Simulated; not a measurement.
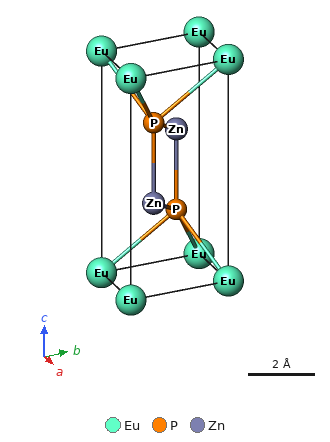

The starting structure (ball-and-stick view of the cell of the calculation, seen slightly off an axis). An atom can appear more than once, as a periodic image.

# Geometry relaxation, with input and output: EuZn₂P₂ (part 1 of 2)

EuZn₂P₂ (P-3m1, 5 atoms in the cell), computed with DFT PBE+U, scalar-relativistic, plane waves, PAW, Ueff = 6 eV on Eu f, spin-polarised.

The structure derives from a Materials Project entry. It belongs to a series of runs on one base structure; here: volume 20.041 Å³/atom. Figures and captions count atoms from 1; the log counts them from 0 in places.

### Input file
```yaml
crystal:
  lattice:
    - [4.0776370051, 0.0, 0.0]
    - [-2.0388185026, 3.5313372338, 0.0]
    - [0.0, 0.0, 6.9590471044]
  atoms:
    - { symbol: Eu, position: [0.0, 0.0, 0.0], spin: 7.54 }
    - { symbol: P, position: [0.6666666667, 0.3333333333, 0.7304809461] }
    - { symbol: P, position: [0.3333333333, 0.6666666667, 0.2695190539] }
    - { symbol: Zn, position: [0.6666666667, 0.3333333333, 0.3670865202] }
    - { symbol: Zn, position: [0.3333333333, 0.6666666667, 0.6329134798] }
basis:
  ecutwfc: 420
  ecutrho_ratio: 4
kpoints:
  mp_grid: { grid: [6, 6, 4] }
hamiltonian:
  xc: pbe
  hubbard:
    sites:
      - { species: Eu, l: f, u_eff: 6.0, starting_ns: start.occupation_matrices }
    ns_hold: { iters: 6 }
scf:
  occupations: { method: gaussian, width: 0.05 }
  lower_state_search: "off"
output:
  forces: true
  stress: true
  eigenvalues: true
  populations: true
magnetization:
  spin_polarized: true
relax:
  f_tol: 0.01
  max_steps: 40
  cell: { stress_tol: 0.1, fix: [volume] }
```

Launched with:
```bash
dft run input.yaml --threads 4 --pin off --max-ram 7168MiB --backend cpu --events-out ev --progress --plain --runs-dir out
```

### The program's output
```
Eu: projections on atomic orbitals take those of the free atom [Kr 4d10] 4f7 5s2 5p6 5d0 6s2, of charge +0.00 (hamiltonian.pseudopotentials.projection_atoms); the dataset's partial waves leave at most 1.0e-3 of an orbital's norm unspanned inside its sphere
P: projections on atomic orbitals take those of the free atom [Ne] 3s2 3p3, of charge +0.00 (hamiltonian.pseudopotentials.projection_atoms); the dataset's partial waves leave at most 1.0e-7 of an orbital's norm unspanned inside its sphere
Zn: projections on atomic orbitals take those of the free atom [Ar] 3d10 4s2, of charge +0.00 (hamiltonian.pseudopotentials.projection_atoms); the dataset's partial waves leave at most 6.8e-7 of an orbital's norm unspanned inside its sphere
hamiltonian.hubbard.sites[].starting_ns: atoms 0 take their starting occupation matrices from start.occupation_matrices, whose run converged (SHA-256 )
Engine: dft, aarch64-unknown-linux-gnu
Pseudopotentials: kind: paw
Pseudopotential: Eu, paw, valence charge 17, recommended cutoff 420 eV (normal), Eu.paw
Pseudopotential: P, paw, valence charge 5, recommended cutoff 420 eV (normal), P.paw
Pseudopotential: Zn, paw, valence charge 12, recommended cutoff 420 eV (normal), Zn.paw
Functional definition: PBE
  parameter kappa = 0.804
  parameter beta = 0.06672455060314922
  exchange = pbe_x(kappa = kappa, mu = beta*pi^2/3)
  correlation = pbe_c(beta = beta)
Crystal: 5 atoms, lattice volume = 100.207 Å³
Basis set: ecut = 420 eV, 1967 PW (Γ), exchange–correlation on 60×60×96 points (8 copies of the dense FFT grid, shifted against one another)
Bands: 36, of which v1, the nominal top of the filled ones, is band 26 counted from 1 (25 counted from 0)
Symmetry: 12 space group operations
Space group: P-3m1 (ITA 164), of the structure as read, at distance tolerance 4.6e-5 Å
Magnetic group: BNS 164.85 (UNI 1315), of the structure as read, at distance tolerance 4.6e-5 Å
k-points: 24 of 144
Non-local potential: Eu, projectors of the file, l = 0: 3, l = 1: 2, l = 2: 2, l = 3: 3
Non-local potential: P, projectors of the file, l = 0: 2, l = 1: 2, l = 2: 2
Non-local potential: Zn, projectors of the file, l = 0: 2, l = 1: 2, l = 2: 3, l = 3: 1
PAW form: soft (Blöchl's): semilocal exchange-correlation on the pseudo side does not see the compensation charge
PAW one-centre angular grid: Eu, 590 points (default); XC on 64 Gauss nodes
PAW one-centre angular grid: P, 110 points (default); XC on 64 Gauss nodes
PAW one-centre angular grid: Zn, 590 points (default); XC on 64 Gauss nodes
Initial density: superposition of atomic densities (chi_scale 0.1, normalization cell)
Starting moments: Σ|m| = 7.54 μB on 1 of 5 sites
Initial wavefunctions: pseudopotential atomic-orbital guess
Functional: x = pbe(κ = 0.804, μ = 0.2195149727645171), c = pbe(β = 0.06672455060314922)
SCF iter   1: F=—  HF=-16918.995689 eV  |F-HF|=—  |Δ(HF+E_count)|=         —  Δρ=1.96e-1 (↑1.96e-1 ↓1.48e-1)  dr2=9.33e0  dr2_m=2.65e1  M=7.008 μB ∫|m|=7.640 μB  β_m=1.00  ethr=3.10e-3  ⟨swp⟩=7.3  Hψ=8280  notcnv=0
preconditioner: auto → Kerker (q_TF=auto, 2.438 Å⁻¹)  [metal: Δε(μ)=0.006 eV  Ē_g=10.375 eV  σ=0.050 eV  W_gap=0.06  n_scr=22 (ndim 8)  ℏωp=26.0 eV  f_vac=0.000  D(μ)=0.52/eV (n_scr^D=2)]
spin=Collinear: Kerker preconditioning applied to the charge; magnetization (m = ρ↑ − ρ↓) channel mixes plain (no charge-response kernel on spin).
SCF iter   2: F=—  HF=-16912.486366 eV  |F-HF|=—  |Δ(HF+E_count)|=    6.51e0  Δρ=3.94e-2 (↑3.94e-2 ↓2.07e-2)  dr2=3.72e0  dr2_m=5.53e-1  M=7.000 μB ∫|m|=7.344 μB  β_m=1.00  ethr=3.10e-3  ⟨swp⟩=3.2  Hψ=4564  notcnv=0  defer=157
preconditioner: auto → Resta (q_TF=auto, 2.438 Å⁻¹)  ε∞=6.5  [insulator: Δε(μ)=0.299 eV  Ē_g=11.063 eV  σ=0.050 eV  W_gap=1.00  n_scr=22 (ndim 8)  ℏωp=26.0 eV  f_vac=0.000  D(μ)=0.00/eV (n_scr^D=0)  ε∞_Penn≈6.5]
spin=Collinear: Resta preconditioning applied to the charge; magnetization (m = ρ↑ − ρ↓) channel mixes plain (no charge-response kernel on spin).
SCF iter   3: F=—  HF=-16914.209159 eV  |F-HF|=—  |Δ(HF+E_count)|=    1.72e0  Δρ=9.38e-3 (↑9.38e-3 ↓7.78e-3)  dr2=7.57e-1  dr2_m=3.84e-3  M=7.000 μB ∫|m|=7.233 μB  β_m=1.00  ethr=3.10e-3  ⟨swp⟩=3.1  Hψ=3437  notcnv=0  defer=172
SCF iter   4: F=—  HF=-16916.376723 eV  |F-HF|=—  |Δ(HF+E_count)|=    2.17e0  Δρ=5.19e-3 (↑5.19e-3 ↓3.42e-3)  dr2=4.31e-2  dr2_m=7.49e-3  M=7.000 μB ∫|m|=7.198 μB  β_m=0.30  ethr=1.48e-3  ⟨swp⟩=3.6  Hψ=3772  notcnv=0  defer=163
SCF iter   5: F=—  HF=-16918.039371 eV  |F-HF|=—  |Δ(HF+E_count)|=    1.66e0  Δρ=4.24e-3 (↑2.52e-3 ↓4.24e-3)  dr2=2.72e-2  dr2_m=6.40e-3  M=7.000 μB ∫|m|=7.191 μB  β_m=0.30  ethr=8.44e-5  ⟨swp⟩=2.7  Hψ=3502  notcnv=0  defer=156
Mixer restart at iter 5: flushing history
spin-set hold released at iteration 5 (site moments contracting): the magnetisation degrees of freedom join the quasi-Newton model from the next iteration; the mixer history was flushed
SCF iter   6: F=—  HF=-16918.626332 eV  |F-HF|=—  |Δ(HF+E_count)|=   5.87e-1  Δρ=4.17e-3 (↑2.98e-3 ↓4.17e-3)  dr2=1.50e-2  dr2_m=9.40e-3  M=7.000 μB ∫|m|=7.182 μB  β_m=0.62  ethr=5.34e-5  ⟨swp⟩=2.6  Hψ=3240  notcnv=0  defer=156
SCF iter   7: F=—  HF=-16919.299231 eV  |F-HF|=—  |Δ(HF+E_count)|=   6.73e-1  Δρ=1.69e-3 (↑1.69e-3 ↓1.36e-3)  dr2=1.57e-3  dr2_m=1.98e-3  M=7.000 μB ∫|m|=7.171 μB  β_m=0.62  ethr=2.94e-5  ⟨swp⟩=2.7  Hψ=4143  notcnv=0  defer=156
Mixer restart at iter 7: flushing history
SCF iter   8: F=—  HF=-16919.302463 eV  |F-HF|=—  |Δ(HF+E_count)|=         —  Δρ=9.27e-4 (↑9.27e-4 ↓3.45e-4)  dr2=8.43e-4  dr2_m=2.76e-4  M=7.000 μB ∫|m|=7.171 μB  β_m=0.62  ethr=3.08e-6  ⟨swp⟩=2.1  Hψ=3029  notcnv=0  defer=156
SCF iter   9: F=—  HF=-16919.302591 eV  |F-HF|=—  |Δ(HF+E_count)|=   1.28e-4  Δρ=2.66e-4 (↑2.66e-4 ↓2.54e-4)  dr2=3.12e-4  dr2_m=2.79e-6  M=7.000 μB ∫|m|=7.173 μB  β_m=0.58  ethr=1.65e-6  ⟨swp⟩=2.1  Hψ=2977  notcnv=0  defer=156
SCF iter  10: F=—  HF=-16919.302605 eV  |F-HF|=—  |Δ(HF+E_count)|=   1.38e-5  Δρ=2.36e-4 (↑2.36e-4 ↓1.34e-4)  dr2=1.43e-4  dr2_m=1.41e-5  M=7.000 μB ∫|m|=7.173 μB  β_m=0.67  ethr=6.11e-7  ⟨swp⟩=2.2  Hψ=2839  notcnv=0  defer=156
SCF iter  11: F=—  HF=-16919.302683 eV  |F-HF|=—  |Δ(HF+E_count)|=   7.86e-5  Δρ=1.11e-4 (↑1.11e-4 ↓7.90e-5)  dr2=4.19e-5  dr2_m=2.61e-6  M=7.000 μB ∫|m|=7.173 μB  β_m=0.76  ethr=2.81e-7  ⟨swp⟩=2.1  Hψ=2393  notcnv=0  defer=156
SCF iter  12: F=—  HF=-16919.302727 eV  |F-HF|=—  |Δ(HF+E_count)|=   4.39e-5  Δρ=6.41e-5 (↑6.41e-5 ↓5.26e-5)  dr2=1.18e-5  dr2_m=2.42e-7  M=7.000 μB ∫|m|=7.173 μB  β_m=0.58  ethr=8.21e-8  ⟨swp⟩=2.0  Hψ=2673  notcnv=0  defer=156
SCF iter  13: F=—  HF=-16919.302729 eV  |F-HF|=—  |Δ(HF+E_count)|=   1.36e-6  Δρ=1.10e-5 (↑1.10e-5 ↓1.08e-5)  dr2=3.80e-7  dr2_m=4.22e-9  M=7.000 μB ∫|m|=7.173 μB  β_m=0.79  ethr=2.31e-8  ⟨swp⟩=2.0  Hψ=2552  notcnv=0  defer=156
SCF iter  14: F=-16919.302729 eV  HF=-16919.302729 eV  |F-HF|=6.08e-9  |Δ(HF+E_count)|=   4.17e-7  Δρ=3.24e-6 (↑3.24e-6 ↓1.95e-6)  dr2=1.31e-8  dr2_m=3.70e-9  M=7.000 μB ∫|m|=7.173 μB  ethr=1.96e-10  ⟨swp⟩=16.1  Hψ=11147  notcnv=0
SCF 1 converged in 14 iterations: F = -16919.302729 eV  dr2 = 1.31e-8
  greatest PAW one-centre occupation: 1.000 electrons in one spin orbital (limit 2), on the Eu atom at site 0 (counted from 0), in its partial waves of l = 0
relax step   1: F+E_penalty+E_count = -16919.30272917 eV  Δ(F+E_penalty+E_count) = +0.000e0 eV  max|allowed force component| = 2.537e-2 eV/Å  Δτ_max = 0.0000 Å  P = +1.045 GPa  Ω = 100.207 Å³  fix = [volume]  reactions: volume +1.045 GPa  (14 SCF iters, dr2 threshold 1.00e-7 eV, accepted)
Initial density: handed on by an earlier stage of this run
Starting moments: Σ|m| = 7.54 μB on 1 of 5 sites; this step starts from the density that it was given
Initial wavefunctions: those handed on with the density
iter 1 solved again at ethr=3.29e-7 eV; its pass at ethr=3.10e-3 eV (dr2=1.68e-4 eV) is discarded
SCF iter   1: F=—  HF=-16919.302877 eV  |F-HF|=—  |Δ(HF+E_count)|=         —  Δρ=1.70e-4 (↑1.70e-4 ↓1.45e-4)  dr2=1.74e-4  dr2_m=1.53e-5  M=7.000 μB ∫|m|=7.174 μB  β_m=0.30  ethr=3.29e-7  ⟨swp⟩=3.0  Hψ=9889  notcnv=0
preconditioner: auto → Resta (q_TF=auto, 2.438 Å⁻¹)  ε∞=5.8  [insulator: Δε(μ)=0.265 eV  Ē_g=11.824 eV  σ=0.050 eV  W_gap=1.00  n_scr=22 (ndim 8)  ℏωp=26.0 eV  f_vac=0.011  D(μ)=0.00/eV (n_scr^D=0)  ε∞_Penn≈5.8]
spin=Collinear: Resta preconditioning applied to the charge; magnetization (m = ρ↑ − ρ↓) channel mixes plain (no charge-response kernel on spin).
SCF iter   2: F=—  HF=-16919.302861 eV  |F-HF|=—  |Δ(HF+E_count)|=   1.60e-5  Δρ=1.20e-4 (↑1.20e-4 ↓1.04e-4)  dr2=7.28e-5  dr2_m=7.95e-6  M=7.000 μB ∫|m|=7.174 μB  β_m=0.60  ethr=3.29e-7  ⟨swp⟩=1.0  Hψ=1728  notcnv=0
SCF iter   3: F=—  HF=-16919.302852 eV  |F-HF|=—  |Δ(HF+E_count)|=   9.25e-6  Δρ=1.89e-5 (↑1.80e-5 ↓1.89e-5)  dr2=1.12e-6  dr2_m=1.13e-7  M=7.000 μB ∫|m|=7.174 μB  β_m=0.67  ethr=1.43e-7  ⟨swp⟩=2.2  Hψ=2279  notcnv=0
SCF iter   4: F=—  HF=-16919.302853 eV  |F-HF|=—  |Δ(HF+E_count)|=   9.22e-7  Δρ=1.26e-5 (↑1.26e-5 ↓1.24e-5)  dr2=4.40e-7  dr2_m=1.66e-8  M=7.000 μB ∫|m|=7.174 μB  β_m=0.63  ethr=2.20e-9  ⟨swp⟩=2.1  Hψ=2883  notcnv=0
SCF iter   5: F=—  HF=-16919.302852 eV  |F-HF|=—  |Δ(HF+E_count)|=   1.16e-7  Δρ=2.97e-6 (↑2.97e-6 ↓2.55e-6)  dr2=4.16e-8  dr2_m=1.72e-9  M=7.000 μB ∫|m|=7.174 μB  β_m=0.81  ethr=8.62e-10  ⟨swp⟩=2.1  Hψ=2687  notcnv=0
SCF iter   6: F=—  HF=-16919.302852 eV  |F-HF|=—  |Δ(HF+E_count)|=   4.15e-9  Δρ=1.14e-6 (↑1.14e-6 ↓1.00e-6)  dr2=4.79e-9  dr2_m=3.16e-10  M=7.000 μB ∫|m|=7.174 μB  β_m=0.91  ethr=8.16e-11  ⟨swp⟩=2.7  Hψ=2735  notcnv=0
SCF iter   7: F=—  HF=-16919.302852 eV  |F-HF|=—  |Δ(HF+E_count)|=   3.35e-9  Δρ=1.75e-6 (↑1.75e-6 ↓4.11e-7)  dr2=3.13e-9  dr2_m=6.11e-10  M=7.000 μB ∫|m|=7.174 μB  β_m=0.91  ethr=9.40e-12  ⟨swp⟩=3.9  Hψ=7144  notcnv=0
Mixer restart at iter 7: flushing history
SCF iter   8: F=—  HF=-16919.302852 eV  |F-HF|=—  |Δ(HF+E_count)|=         —  Δρ=7.30e-7 (↑7.30e-7 ↓2.42e-7)  dr2=6.35e-10  dr2_m=9.50e-11  M=7.000 μB ∫|m|=7.174 μB  β_m=0.91  ethr=6.13e-12  ⟨swp⟩=1.5  Hψ=1946  notcnv=0
SCF iter   9: F=-16919.302852 eV  HF=-16919.302852 eV  |F-HF|=3.61e-9  |Δ(HF+E_count)|=   2.66e-8  Δρ=1.59e-6 (↑1.59e-6 ↓3.09e-7)  dr2=2.50e-9  dr2_m=5.34e-10  M=7.000 μB ∫|m|=7.174 μB  ethr=1.24e-12  ⟨swp⟩=4.5  Hψ=4871  notcnv=0
SCF 2 converged in 9 iterations: F = -16919.302852 eV  dr2 = 2.50e-9
relax step   2: F+E_penalty+E_count = -16919.30285248 eV  Δ(F+E_penalty+E_count) = -1.233e-4 eV  max|allowed force component| = 6.862e-3 eV/Å  Δτ_max = 0.0028 Å  P = +1.074 GPa  Ω = 100.207 Å³  energy of the carried Pulay correction = +2.564e-15 eV  fix = [volume]  reactions: volume +1.074 GPa  (9 SCF iters, dr2 threshold 4.02e-8 eV, accepted)
Initial wavefunctions: pseudopotential atomic-orbital guess (no wavefunctions were taken with the density)
iter 1 solved again at ethr=5.84e-7 eV; its pass at ethr=3.10e-3 eV (dr2=2.98e-4 eV) is discarded
SCF iter   1: F=—  HF=-16919.302841 eV  |F-HF|=—  |Δ(HF+E_count)|=         —  Δρ=2.13e-6 (↑2.13e-6 ↓1.50e-6)  dr2=3.67e-9  dr2_m=1.34e-9  M=7.000 μB ∫|m|=7.174 μB  β_m=0.30  ethr=5.84e-7  ⟨swp⟩=3.7  Hψ=13476  notcnv=0
eigensolver tolerance schedule: the retry pair's looser diagonalisation over-reported the residual by 81241.58 of it (diagonalisation noise at an unbounded share of the residual, at the tolerance the schedule requests for it); recorded, not acted on — ethr = c·dr2/N_el stays at c = 1.0e-1
preconditioner: auto → Resta (q_TF=auto, 2.438 Å⁻¹)  ε∞=5.8  [insulator: Δε(μ)=0.264 eV  Ē_g=11.822 eV  σ=0.050 eV  W_gap=1.00  n_scr=22 (ndim 8)  ℏωp=26.0 eV  f_vac=0.011  D(μ)=0.00/eV (n_scr^D=0)  ε∞_Penn≈5.8]
spin=Collinear: Resta preconditioning applied to the charge; magnetization (m = ρ↑ − ρ↓) channel mixes plain (no charge-response kernel on spin).
SCF iter   2: F=—  HF=-16919.302842 eV  |F-HF|=—  |Δ(HF+E_count)|=   1.09e-7  Δρ=1.06e-6 (↑9.71e-7 ↓1.06e-6)  dr2=5.84e-10  dr2_m=3.96e-10  M=7.000 μB ∫|m|=7.174 μB  β_m=0.34  ethr=7.19e-12  ⟨swp⟩=4.7  Hψ=5073  notcnv=0
SCF iter   3: F=—  HF=-16919.302842 eV  |F-HF|=—  |Δ(HF+E_count)|=   1.16e-9  Δρ=6.85e-7 (↑6.14e-7 ↓6.85e-7)  dr2=1.91e-10  dr2_m=1.66e-10  M=7.000 μB ∫|m|=7.174 μB  β_m=0.58  ethr=1.14e-12  ⟨swp⟩=2.3  Hψ=2497  notcnv=0
SCF iter   4: F=—  HF=-16919.302842 eV  |F-HF|=—  |Δ(HF+E_count)|=  8.44e-10  Δρ=2.07e-7 (↑2.07e-7 ↓1.99e-7)  dr2=5.73e-11  dr2_m=1.04e-11  M=7.000 μB ∫|m|=7.174 μB  β_m=0.52  ethr=1.00e-12  ⟨swp⟩=2.4  Hψ=2967  notcnv=0
SCF iter   5: F=—  HF=-16919.302842 eV  |F-HF|=—  |Δ(HF+E_count)|=  2.91e-11  Δρ=3.97e-8 (↑3.36e-8 ↓3.97e-8)  dr2=2.95e-12  dr2_m=4.14e-13  M=7.000 μB ∫|m|=7.174 μB  β_m=0.52  ethr=1.00e-12  ⟨swp⟩=1.1  Hψ=1774  notcnv=0
SCF iter   6: F=—  HF=-16919.302842 eV  |F-HF|=—  |Δ(HF+E_count)|=  3.64e-12  Δρ=1.85e-8 (↑1.75e-8 ↓1.85e-8)  dr2=9.48e-13  dr2_m=8.77e-14  M=7.000 μB ∫|m|=7.174 μB  β_m=0.76  ethr=1.00e-12  ⟨swp⟩=1.0  Hψ=1730  notcnv=0
SCF iter   7: F=—  HF=-16919.302842 eV  |F-HF|=—  |Δ(HF+E_count)|=  3.64e-12  Δρ=3.99e-9 (↑3.99e-9 ↓3.50e-9)  dr2=6.23e-14  dr2_m=3.89e-15  M=7.000 μB ∫|m|=7.174 μB  β_m=0.76  ethr=1.00e-12  ⟨swp⟩=4.1  Hψ=6007  notcnv=0
Mixer restart at iter 7: flushing history
SCF iter   8: F=—  HF=-16919.302842 eV  |F-HF|=—  |Δ(HF+E_count)|=         —  Δρ=3.73e-9 (↑3.73e-9 ↓3.29e-9)  dr2=5.46e-14  dr2_m=3.38e-15  M=7.000 μB ∫|m|=7.174 μB  β_m=0.76  ethr=1.00e-12  ⟨swp⟩=1.0  Hψ=1728  notcnv=0
SCF iter   9: F=-16919.302842 eV  HF=-16919.302842 eV  |F-HF|=2.18e-11  |Δ(HF+E_count)|=  2.84e-10  Δρ=4.13e-8 (↑4.13e-8 ↓1.75e-9)  dr2=1.71e-12  dr2_m=3.96e-13  M=7.000 μB ∫|m|=7.174 μB  ethr=1.00e-12  ⟨swp⟩=2.7  Hψ=2784  notcnv=0
SCF 3 converged in 9 iterations: F = -16919.302842 eV  dr2 = 1.71e-12
relax step   3: F+E_penalty+E_count = -16919.30284152 eV  Δ(F+E_penalty+E_count) = +1.095e-5 eV  max|allowed force component| = 6.871e-3 eV/Å  Δτ_max = 0.0000 Å  P = +1.074 GPa  Ω = 100.207 Å³  fix = [volume]  reactions: volume +1.074 GPa  stress off target by 4.97e-2 GPa on what of the cell is left free  SCF on the basis re-selected at this cell (its energy is not comparable with the rows above)  (9 SCF iters)
```

Run time: the PBE+U fixed-volume relaxation behind this (5 atoms in its input) took 11 s (wall time) on 4 threads of Arm Neoverse V2, with a peak memory of 0.62 GiB. The host was shared with other jobs. The program was a development build.
